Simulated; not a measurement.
# Magnetic state of KMnAs from several starts

A self-consistent run ends on one state, which hangs on the start. Several orders of KMnAs are therefore started and their energies compared.

Calculated with an electronic-structure code; PBE; plane-wave spin-polarised DFT, collinear, default PAW files, self-consistent single point.

## Step 1: The structure

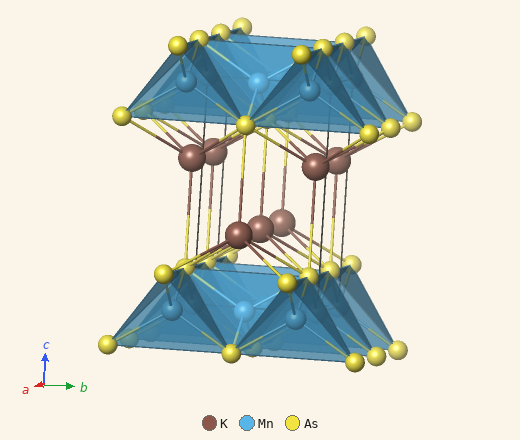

Start, viewed slightly off an axis; potassium brown, manganese blue, arsenic yellow. 2×1×1 cells are drawn. Some periodic images of atoms are drawn too.

## Step 2: Start 1: ferro ++

A self-consistent run from these starting moments shows which magnetic state they lead to.

All moments start parallel, the simplest order.

input.yaml

```yaml
crystal:
  lattice:
    - [4.371867, 0.0, 0.0]
    - [0.0, 4.371867, 0.0]
    - [0.0, 0.0, 7.974631]
  atoms:
    - { symbol: K, position: [0.5, 0.0, 0.652858] }
    - { symbol: K, position: [0.0, 0.5, 0.347142] }
    - { symbol: Mn, position: [0.5, 0.5, 0.0], spin: 3.5 }
    - { symbol: Mn, position: [0.0, 0.0, 0.0], spin: 3.5 }
    - { symbol: As, position: [0.5, 0.0, 0.170735] }
    - { symbol: As, position: [0.0, 0.5, 0.829265] }
magnetization:
  spin_polarized: true
kpoints:
  mp_grid: { grid: [8, 8, 6] }
hamiltonian:
  xc: pbe
scf:
  occupations: { method: fermi_dirac, width: 0.05 }
  lower_state_search: "off"
checkpoint:
  write: ground.run
  compress: false
  write_wavefunctions: false
  write_every: 100000
```

Run with:

```console
$ dft run input.yaml --threads 4 --pin off --max-ram 8192MiB --backend cpu --events-out ev --progress --plain --runs-dir out
```

Numbers of over 12 decimals in the logs are rounded to 6 here.

The program printed:

```text
Engine: dft, aarch64-unknown-linux-gnu
Pseudopotentials: kind: paw
Pseudopotential: K, paw, valence charge 9, recommended cutoff 420 eV (normal), K.paw
Pseudopotential: Mn, paw, valence charge 15, recommended cutoff 420 eV (normal), Mn.paw
Pseudopotential: As, paw, valence charge 15, recommended cutoff 420 eV (normal), As.paw
Functional definition: PBE
  parameter kappa = 0.804
  parameter beta = 0.066725
  exchange = pbe_x(kappa = kappa, mu = beta*pi^2/3)
  correlation = pbe_c(beta = beta)
Crystal: 6 atoms, lattice volume = 152.421 Å³
Basis set: ecut = 420 eV, 3043 PW (Γ)
Bands: 51, of which v1, the nominal top of the filled ones, is band 39 counted from 1 (38 counted from 0)
Symmetry: 16 space group operations
Space group: P4/nmm (ITA 129), of the structure as read, at distance tolerance 5.3e-5 Å
Magnetic group: BNS 129.411 (UNI 1071), of the structure as read, at distance tolerance 5.3e-5 Å
k-points: 60 of 384
Non-local potential: K, projectors of the file, l = 0: 3, l = 1: 2, l = 2: 2
Non-local potential: Mn, projectors of the file, l = 0: 3, l = 1: 2, l = 2: 3, l = 3: 1
Non-local potential: As, projectors of the file, l = 0: 2, l = 1: 2, l = 2: 3, l = 3: 1
PAW form: soft (Blöchl's): semilocal exchange-correlation on the pseudo side does not see the compensation charge
PAW one-centre angular grid: K, 110 points (default); XC on 64 Gauss nodes
PAW one-centre angular grid: Mn, 590 points (default); XC on 64 Gauss nodes
PAW one-centre angular grid: As, 590 points (default); XC on 64 Gauss nodes
Initial density: superposition of atomic densities (chi_scale 0.1, normalization cell, long waves kept (reshape's long-wave potential 0.21 eV rms))
Starting moments: Σ|m| = 7 μB on 2 of 6 sites
Initial wavefunctions: pseudopotential atomic-orbital guess
Functional: x = pbe(κ = 0.804, μ = 0.219515), c = pbe(β = 0.066725)
SCF iter   1: F=—  HF=-20589.915888 eV  |F-HF|=—  |Δ(HF+E_count)|=         —  Δρ=6.43e-2 (↑4.78e-2 ↓6.43e-2)  dr2=2.47e1  dr2_m=1.89e-1  M=5.711 μB ∫|m|=6.325 μB  β_m=0.30  ethr=3.10e-3  ⟨swp⟩=8.0  Hψ=23201  notcnv=0  defer=17
preconditioner: auto → Kerker (q_TF=auto, 2.440 Å⁻¹)  [metal: Δε(μ)=0.004 eV  Ē_g=9.983 eV  σ=0.050 eV  W_gap=0.02  n_scr=38 (ndim 8)  ℏωp=18.5 eV  f_vac=0.035  D(μ)=7.00/eV (n_scr^D=58)]
spin=Collinear: Kerker preconditioning applied to the charge; magnetization (m = ρ↑ − ρ↓) channel mixes plain (no charge-response kernel on spin).
SCF iter   2: F=—  HF=-20587.643740 eV  |F-HF|=—  |Δ(HF+E_count)|=    2.27e0  Δρ=2.66e-2 (↑1.77e-2 ↓2.66e-2)  dr2=3.05e0  dr2_m=1.05e-1  M=7.507 μB ∫|m|=7.817 μB  β_m=0.30  ethr=3.10e-3  ⟨swp⟩=3.3  Hψ=13602  notcnv=0  defer=397
Mixer restart at iter 2: flushing history
spin-set hold released at iteration 2 (the charge has settled, or the pull on large starting moments outlasts its swing): the magnetisation degrees of freedom join the quasi-Newton model from the next iteration; the mixer history was flushed
SCF iter   3: F=—  HF=-20587.215675 eV  |F-HF|=—  |Δ(HF+E_count)|=   4.28e-1  Δρ=1.42e-2 (↑1.42e-2 ↓1.38e-2)  dr2=9.96e-1  dr2_m=1.21e-1  M=7.498 μB ∫|m|=7.843 μB  β_m=0.38  ethr=3.10e-3  ⟨swp⟩=2.5  Hψ=8989  notcnv=0  defer=385
SCF iter   4: F=—  HF=-20587.051591 eV  |F-HF|=—  |Δ(HF+E_count)|=   1.64e-1  Δρ=1.25e-2 (↑8.72e-3 ↓1.25e-2)  dr2=4.76e-1  dr2_m=9.21e-2  M=7.723 μB ∫|m|=8.065 μB  β_m=0.44  ethr=1.28e-3  ⟨swp⟩=2.1  Hψ=7064  notcnv=0  defer=385
SCF iter   5: F=—  HF=-20586.975430 eV  |F-HF|=—  |Δ(HF+E_count)|=   7.62e-2  Δρ=6.62e-3 (↑4.53e-3 ↓6.62e-3)  dr2=1.17e-1  dr2_m=3.30e-2  M=7.983 μB ∫|m|=8.326 μB  β_m=0.77  ethr=6.10e-4  ⟨swp⟩=3.2  Hψ=9833  notcnv=0  defer=386
SCF iter   6: F=—  HF=-20586.975036 eV  |F-HF|=—  |Δ(HF+E_count)|=   3.94e-4  Δρ=9.15e-4 (↑7.90e-4 ↓9.15e-4)  dr2=1.08e-2  dr2_m=1.26e-4  M=8.178 μB ∫|m|=8.513 μB  β_m=0.69  ethr=1.50e-4  ⟨swp⟩=3.0  Hψ=11280  notcnv=0  defer=393
SCF iter   7: F=—  HF=-20586.972309 eV  |F-HF|=—  |Δ(HF+E_count)|=   2.73e-3  Δρ=5.51e-4 (↑3.75e-4 ↓5.51e-4)  dr2=1.94e-3  dr2_m=8.90e-5  M=8.157 μB ∫|m|=8.494 μB  β_m=0.84  ethr=1.38e-5  ⟨swp⟩=2.0  Hψ=9965  notcnv=0  defer=409
SCF iter   8: F=—  HF=-20586.972802 eV  |F-HF|=—  |Δ(HF+E_count)|=   4.93e-4  Δρ=2.13e-4 (↑2.13e-4 ↓1.55e-4)  dr2=3.55e-4  dr2_m=1.13e-5  M=8.150 μB ∫|m|=8.486 μB  β_m=0.92  ethr=2.49e-6  ⟨swp⟩=2.4  Hψ=8818  notcnv=0  defer=409
SCF iter   9: F=—  HF=-20586.973019 eV  |F-HF|=—  |Δ(HF+E_count)|=   2.17e-4  Δρ=1.52e-4 (↑1.52e-4 ↓7.85e-5)  dr2=7.26e-5  dr2_m=2.34e-6  M=8.145 μB ∫|m|=8.480 μB  β_m=0.96  ethr=4.55e-7  ⟨swp⟩=2.0  Hψ=7977  notcnv=0  defer=409
SCF iter  10: F=—  HF=-20586.973041 eV  |F-HF|=—  |Δ(HF+E_count)|=   2.22e-5  Δρ=6.36e-5 (↑5.74e-5 ↓6.36e-5)  dr2=4.22e-5  dr2_m=2.38e-7  M=8.142 μB ∫|m|=8.477 μB  β_m=0.98  ethr=9.30e-8  ⟨swp⟩=2.2  Hψ=8263  notcnv=0  defer=409
SCF iter  11: F=—  HF=-20586.973041 eV  |F-HF|=—  |Δ(HF+E_count)|=   2.26e-7  Δρ=3.26e-5 (↑3.21e-5 ↓3.26e-5)  dr2=1.67e-5  dr2_m=1.98e-8  M=8.142 μB ∫|m|=8.477 μB  β_m=0.99  ethr=5.41e-8  ⟨swp⟩=1.3  Hψ=5756  notcnv=0  defer=409
SCF iter  12: F=—  HF=-20586.973041 eV  |F-HF|=—  |Δ(HF+E_count)|=   1.51e-7  Δρ=1.82e-5 (↑1.82e-5 ↓5.92e-6)  dr2=1.85e-6  dr2_m=1.01e-7  M=8.143 μB ∫|m|=8.478 μB  β_m=1.00  ethr=2.14e-8  ⟨swp⟩=1.7  Hψ=6127  notcnv=0  defer=409
SCF iter  13: F=—  HF=-20586.973041 eV  |F-HF|=—  |Δ(HF+E_count)|=   1.25e-8  Δρ=4.72e-6 (↑4.54e-6 ↓4.72e-6)  dr2=1.80e-7  dr2_m=1.05e-9  M=8.144 μB ∫|m|=8.478 μB  β_m=0.97  ethr=2.37e-9  ⟨swp⟩=2.1  Hψ=7660  notcnv=0  defer=409
SCF iter  14: F=-20586.973041 eV  HF=-20586.973041 eV  |F-HF|=1.11e-8  |Δ(HF+E_count)|=   3.16e-8  Δρ=2.18e-6 (↑2.18e-6 ↓1.09e-6)  dr2=2.03e-8  dr2_m=7.23e-10  M=8.144 μB ∫|m|=8.478 μB  ethr=1.28e-10  ⟨swp⟩=3.0  Hψ=13868  notcnv=0
SCF 1 converged in 14 iterations: F = -20586.973041 eV  dr2 = 2.03e-8
  greatest PAW one-centre occupation: 1.002 electrons in one spin orbital (limit 2), on the Mn atom at site 3 (counted from 0), in its partial waves of l = 1
SCF converged after 14 iterations
Magnetization: 8.1435 μB (43.0718 up, 34.9282 down)
Absolute magnetization: 8.4811 μB (∫|ρ↑−ρ↓|, with the PAW one-centre terms)
Spin contamination: 0.1921 ħ² per cell (⟨S²⟩ above its minimum at these occupations)
Per-site moments (μB) at R_I (Å): [(0.040222, 1.401022), (0.040222, 1.401022), (3.645077, 1.062307), (3.645077, 1.062307), (-0.050719, 1.062307), (-0.050719, 1.062307)]
Free energy (F): -20586.973041 eV
Harris-Foulkes:  -20586.973041 eV  (|F-HF|=1.11e-8)
Internal energy: -20586.941431 eV  (E = F + TS)
E sigma→0 (E₀):  -20586.957236 eV
Entropy (-TS):   -0.031610 eV (-5.268 meV/atom)
Fermi energy:    8.143085 eV
--- Per-component energies (eV) ---
  E_band       = -1360.792613
  E_kinetic    = 1317.906828
  E_local      = -12905.292668  (includes V_loc(G=0)·N_el)
  E_nonlocal   = -816.632477
  E_hartree    = 6012.867828
  E_xc         = -652.594580
  E_vxc        = -774.641344  (∫ρ·V_xc dr)
  E_paw        = -7845.024839  (= ΣΔE_a)
  E_vpaw       = -207.877761  (= ΣTr[D̂ρ^β])
  E_aug_tail   = -0.000010  (compensation charges beyond the density's cutoff)
  E_ewald      = -5698.171513
  E_smearing   = -0.031610  (= −TS)
  E_closure    = -0.000000  (closes the sum)
  Σ components = -20586.973041   (vs F -20586.973041, Δ=0.00e0)
```

Run time: 16 s. Hardware: 4 threads of Arm Neoverse V2, shared host; peak memory 0.91 GiB.

Site moment by atom:

```
atom  site moment (μB)
  K1              0.04
  K2              0.04
 Mn3              3.65
 Mn4              3.65
 As5             -0.05
 As6             -0.05
```

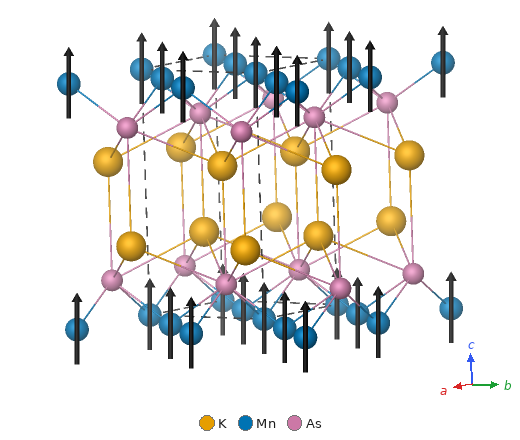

Site moment as arrows, the longest 3.65 μB. Up and down stand for the sign. Arrows give size and sign along the axis of quantisation, drawn up and down the page. 2×2×1 cells are drawn. Some periodic images of atoms are drawn too.

The run ends ferromagnetic, with moments up to 3.65 μB.

## Step 3: Start 2: antiferro q=(0,1/2,0) +−+−

Wavevectors q are in fractions of the reciprocal vectors of the first cell as typed.

Opposed moments come next; the k mesh has the same density, so that energies compare.

This order needs a doubled cell of 12 atoms.

input.yaml, the sections that differ from step 2:

```yaml
crystal:
  lattice:
    - [4.371867, 0.0, 0.0]
    - [0.0, 8.743734, 0.0]
    - [0.0, 0.0, 7.974631]
  atoms:
    - { symbol: K, position: [0.5, 0.0, 0.652858] }
    - { symbol: K, position: [0.5, 0.5, 0.652858] }
    - { symbol: K, position: [0.0, 0.25, 0.347142] }
    - { symbol: K, position: [0.0, 0.75, 0.347142] }
    - { symbol: Mn, position: [0.5, 0.25, 0.0], spin: 3.5 }
    - { symbol: Mn, position: [0.5, 0.75, 0.0], spin: -3.5 }
    - { symbol: Mn, position: [0.0, 0.0, 0.0], spin: 3.5 }
    - { symbol: Mn, position: [0.0, 0.5, 0.0], spin: -3.5 }
    - { symbol: As, position: [0.5, 0.0, 0.170735] }
    - { symbol: As, position: [0.5, 0.5, 0.170735] }
    - { symbol: As, position: [0.0, 0.25, 0.829265] }
    - { symbol: As, position: [0.0, 0.75, 0.829265] }
kpoints:
  mp_grid: { grid: [8, 4, 6] }
# magnetization, hamiltonian, scf, checkpoint: as in step 2
```

The program printed:

```text
[...]
Crystal: 12 atoms, lattice volume = 304.842 Å³
Basis set: ecut = 420 eV, 6021 PW (Γ)
Bands: 102, of which v1, the nominal top of the filled ones, is band 78 counted from 1 (77 counted from 0)
Symmetry: 4 space group operations
[...]
k-points: 70 of 192
[...]
Starting moments: Σ|m| = 14 μB on 4 of 12 sites
Starting magnetic order: antiferromagnet; a translation exchanges its spin sublattices: spin-degenerate at every k-point
[...]
SCF iter   1: F=—  HF=-41180.200120 eV  |F-HF|=—  |Δ(HF+E_count)|=         —  Δρ=5.53e-2 (↑5.53e-2 ↓5.53e-2)  dr2=4.65e1  dr2_m=3.11e-1  M=0.000 μB ∫|m|=12.671 μB  β_m=0.30  ethr=3.10e-3  ⟨swp⟩=5.9  Hψ=25436  notcnv=0  defer=128
[...]
SCF iter  14: F=-41174.855860 eV  HF=-41174.855860 eV  |F-HF|=9.06e-9  |Δ(HF+E_count)|=   1.77e-8  Δρ=1.38e-6 (↑1.38e-6 ↓1.38e-6)  dr2=3.01e-8  dr2_m=1.61e-10  M=0.000 μB ∫|m|=17.057 μB  ethr=6.41e-11  ⟨swp⟩=2.0  Hψ=16458  notcnv=0
SCF 1 converged in 14 iterations: F = -41174.855860 eV  dr2 = 3.01e-8
[...]
SCF converged after 14 iterations
Magnetization: 0.0000 μB (78.0000 up, 78.0000 down)
Absolute magnetization: 17.0702 μB (∫|ρ↑−ρ↓|, with the PAW one-centre terms)
[...]
Per-site moments (μB) at R_I (Å): [(-0.000257267, 1.401022), (0.000257267, 1.401022), (-0.000257267, 1.401022), (0.000257267, 1.401022), (3.747316, 1.062307), (-3.747316, 1.062307), (3.747316, 1.062307), (-3.747316, 1.062307), (0.00327925, 1.062307), (-0.00327925, 1.062307), (0.00327925, 1.062307), (-0.00327925, 1.062307)]
Free energy (F): -41174.855860 eV
[...]
Internal energy: -41174.831794 eV  (E = F + TS)
E sigma→0 (E₀):  -41174.843827 eV
Entropy (-TS):   -0.024065 eV (-2.005 meV/atom)
Fermi energy:    8.260164 eV
[...]
```

It took 38 s on 4 threads; peak memory 2.6 GiB.

Site moment by atom:

```
atom  site moment (μB)
  K1              0.00
  K2              0.00
  K3              0.00
  K4              0.00
 Mn5              3.75
 Mn6             -3.75
 Mn7              3.75
 Mn8             -3.75
 As9              0.00
As10              0.00
As11              0.00
As12              0.00
```

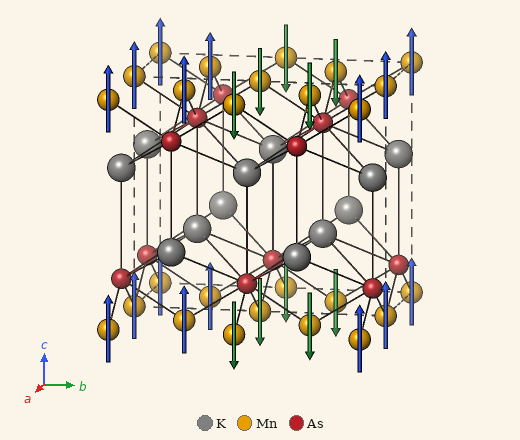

Site moment as arrows, the longest 3.75 μB. Up and down stand for the sign. Arrows give size and sign along the axis of quantisation, drawn up and down the page. The two directions have two colours. 2×1×1 cells are drawn. Some periodic images of atoms are drawn too.

The run ends antiferromagnetic, with moments up to 3.75 μB, 75.8 meV an atom below the first run in free energy.

## Step 4: Start 3: antiferro +−

The density is converged from the given moments; the state reached depends on that start.

input.yaml, the sections that differ from step 3:

```yaml
crystal:
  lattice:
    - [4.371867, 0.0, 0.0]
    - [0.0, 4.371867, 0.0]
    - [0.0, 0.0, 7.974631]
  atoms:
    - { symbol: K, position: [0.5, 0.0, 0.652858] }
    - { symbol: K, position: [0.0, 0.5, 0.347142] }
    - { symbol: Mn, position: [0.5, 0.5, 0.0], spin: 3.5 }
    - { symbol: Mn, position: [0.0, 0.0, 0.0], spin: -3.5 }
    - { symbol: As, position: [0.5, 0.0, 0.170735] }
    - { symbol: As, position: [0.0, 0.5, 0.829265] }
kpoints:
  mp_grid: { grid: [8, 8, 6] }
# magnetization, hamiltonian, scf, checkpoint: as in step 3
```

The program printed:

```text
[...]
Crystal: 6 atoms, lattice volume = 152.421 Å³
Basis set: ecut = 420 eV, 3043 PW (Γ)
Bands: 51, of which v1, the nominal top of the filled ones, is band 39 counted from 1 (38 counted from 0)
Symmetry: 8 space group operations
[...]
k-points: 60 of 384 (time reversal used)
[...]
Starting moments: Σ|m| = 7 μB on 2 of 6 sites
[...]
Per-site moments (μB) at R_I (Å): [(-6.248735832199246e-9, 1.401022), (-6.248736272711188e-9, 1.401022), (3.692022, 1.062307), (-3.692021, 1.062307), (-8.804021059461642e-8, 1.062307), (-8.804021069754741e-8, 1.062307)]
Free energy (F): -20587.830569 eV
[...]
Internal energy: -20587.830514 eV  (E = F + TS)
E sigma→0 (E₀):  -20587.830542 eV
Entropy (-TS):   -0.000055 eV (-0.009 meV/atom)
Fermi energy:    8.212551 eV
[...]
[key lines of the parts left out:]
SCF converged after 12 iterations
Magnetization: -0.0000 μB (39.0000 up, 39.0000 down)
```

Wall time 24 s (4 threads); peak memory 0.89 GiB.

Site moment by atom:

```
atom  site moment (μB)
  K1              0.00
  K2              0.00
 Mn3              3.69
 Mn4             -3.69
 As5              0.00
 As6              0.00
```

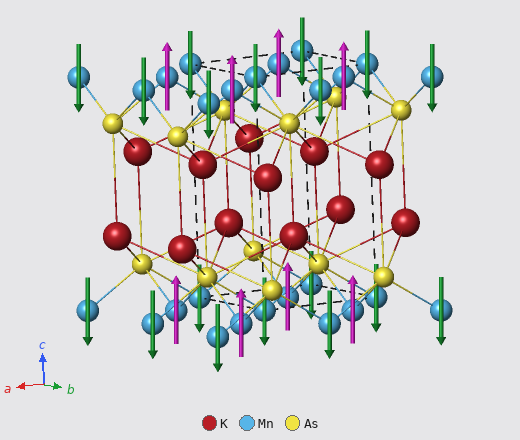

Site moment as arrows, the longest 3.69 μB. Up and down stand for the sign. Arrows give size and sign along the axis of quantisation, drawn up and down the page. The two directions have two colours. 2×2×1 cells are drawn. Some periodic images of atoms are drawn too.

The run ends antiferromagnetic, with moments up to 3.69 μB, 143 meV an atom below the first run in free energy.

## Step 5: Run 4 (antiferro q=(1/2,1/2,0) +−+−)

The cell is doubled to 12 atoms to hold this order.

input.yaml, the sections that differ from step 4:

```yaml
crystal:
  lattice:
    - [8.743734, 0.0, 0.0]
    - [4.371867, 4.371867, 0.0]
    - [0.0, 0.0, 7.974631]
  atoms:
    - { symbol: K, position: [0.25, 0.0, 0.652858] }
    - { symbol: K, position: [0.75, 0.0, 0.652858] }
    - { symbol: K, position: [0.75, 0.5, 0.347142] }
    - { symbol: K, position: [0.25, 0.5, 0.347142] }
    - { symbol: Mn, position: [0.0, 0.5, 0.0], spin: 3.5 }
    - { symbol: Mn, position: [0.5, 0.5, 0.0], spin: -3.5 }
    - { symbol: Mn, position: [0.0, 0.0, 0.0], spin: 3.5 }
    - { symbol: Mn, position: [0.5, 0.0, 0.0], spin: -3.5 }
    - { symbol: As, position: [0.25, 0.0, 0.170735] }
    - { symbol: As, position: [0.75, 0.0, 0.170735] }
    - { symbol: As, position: [0.75, 0.5, 0.829265] }
    - { symbol: As, position: [0.25, 0.5, 0.829265] }
kpoints:
  mp_grid: { grid: [4, 8, 6] }
# magnetization, hamiltonian, scf, checkpoint: as in step 4
```

The program printed:

```text
[...]
Crystal: 12 atoms, lattice volume = 304.842 Å³
Basis set: ecut = 420 eV, 6063 PW (Γ)
Bands: 102, of which v1, the nominal top of the filled ones, is band 78 counted from 1 (77 counted from 0)
Symmetry: 8 space group operations
[...]
k-points: 52 of 192
[...]
Starting moments: Σ|m| = 14 μB on 4 of 12 sites
[...]
Free energy (F): -41175.132859 eV
[...]
Internal energy: -41175.132360 eV  (E = F + TS)
E sigma→0 (E₀):  -41175.132610 eV
Entropy (-TS):   -0.000499 eV (-0.042 meV/atom)
Fermi energy:    8.203322 eV
[...]
[key lines of the parts left out:]
SCF converged after 12 iterations
Magnetization: 0.0000 μB (78.0000 up, 78.0000 down)
```

Run time: 26 s. Hardware: 4 threads; peak memory 2.2 GiB; 99 s of CPU time.

The run ends antiferromagnetic, with moments up to 3.71 μB, 98.9 meV an atom below the first run in free energy.

## Step 6: Energies of the orders

Lowest of the starts tried; no proof of the ground state. Ranking, by row:

```
                 typed order        final state  order kept  energy over the lowest (meV an atom)  energy (meV a magnetic atom)  largest moment (μB)  net moment (μB a cell)  atoms
                antiferro +-  antiferromagnetic         yes                                     0                             0                3.692                       0      6
antiferro q=(1/2,1/2,0) +-+-  antiferromagnetic         yes                                 44.02                         132.1                3.709                       0     12
  antiferro q=(0,1/2,0) +-+-  antiferromagnetic         yes                                 67.11                         201.3                3.747                       0     12
                    ferro ++      ferromagnetic         yes                                 142.9                         428.8                3.645                   8.144      6
```

## Step 7: Check by the couplings

Couplings from a run on the lowest state (constrained moments), the nearest shells, then any above a tenth of the largest J:

```
 pair  distance (Å)  mean J (meV)  range within the shell (meV)
Mn–Mn          3.09         -60.1                             0
Mn–Mn          4.37         -20.1                             0
Mn–Mn          6.18         0.248                             0
Mn–Mn          6.91        -0.135                             0
Mn–Mn          7.97       0.00458                             0
Mn–Mn          8.55       -0.0733                             0
Mn–Mn          8.74       -0.0721                             0
Mn–Mn          9.09       -0.0692                             0
```

With E = −Σ J e·e over ordered pairs, summed pair by pair out to 11.15 Å, the orders cost (meV a magnetic atom):

```
                 typed order  self-consistent  from the couplings
                antiferro +-              0.0                 0.0
antiferro q=(1/2,1/2,0) +-+-            132.1                79.3
  antiferro q=(0,1/2,0) +-+-            201.3               161.1
                    ferro ++            428.8               487.2
```

## Step 8: What came out

| Quantity | Value |
| --- | --- |
| lowest state found | antiferromagnetic (typed antiferro +−) |
| largest site moment in that state | 3.69 μB |
| net moment a cell in that state | 0 μB |
| next state | antiferromagnetic, 132 meV a magnetic atom higher |

In words: Of the runs that finished, the antiferromagnetic state from the start «antiferro +−» lies lowest, with moments up to 3.69 μB, 132 meV a magnetic atom below the next, another antiferromagnetic state. The moments on Mn change by no more than 3 % between the orders, so they keep their size. A coupling run on the lowest state with moments reads a negative rotation (-0.12 meV a cell at q = (0.00, 0.00, -0.50) of its cell, a point of a coarse mesh), so another order, collinear or not, may lie lower; for orders in the ranking the self-consistent energies outweigh this reading. The couplings rank the orders as the self-consistent runs do; the largest miss is 58.4 meV, on an order at 429 meV.

Caveats: Only free energies at a smearing of 0.05 eV are compared; with states at the Fermi level the differences shift at zero width. Only 4 distinct collinear end states were compared; further patterns, canted and longer-period orders are not in the ranking. The cell is a computed entry of a database, at its computed volume; whether it is the phase that this substance takes at low temperature was not checked, so the results belong to this structure alone. The program's own search for lower states was off in the run that this rests on.

[Logs and program files are shortened in this print: banners, set-up blocks, solver, clock and traceback lines can be left out without a mark of their own.]

[Logs are printed without paths, hosts, clocks, repeated set-up lines and the standing remarks that a program may print on its own settings, such as how far it seeks lower states.]

[Hosts, paths, dates, database ids (printed as entryN), source tags and the programs' standing remarks are cut or masked in the printed files.]

[Where a cell is said to come from a database of computed structures, the database is the Materials Project.]
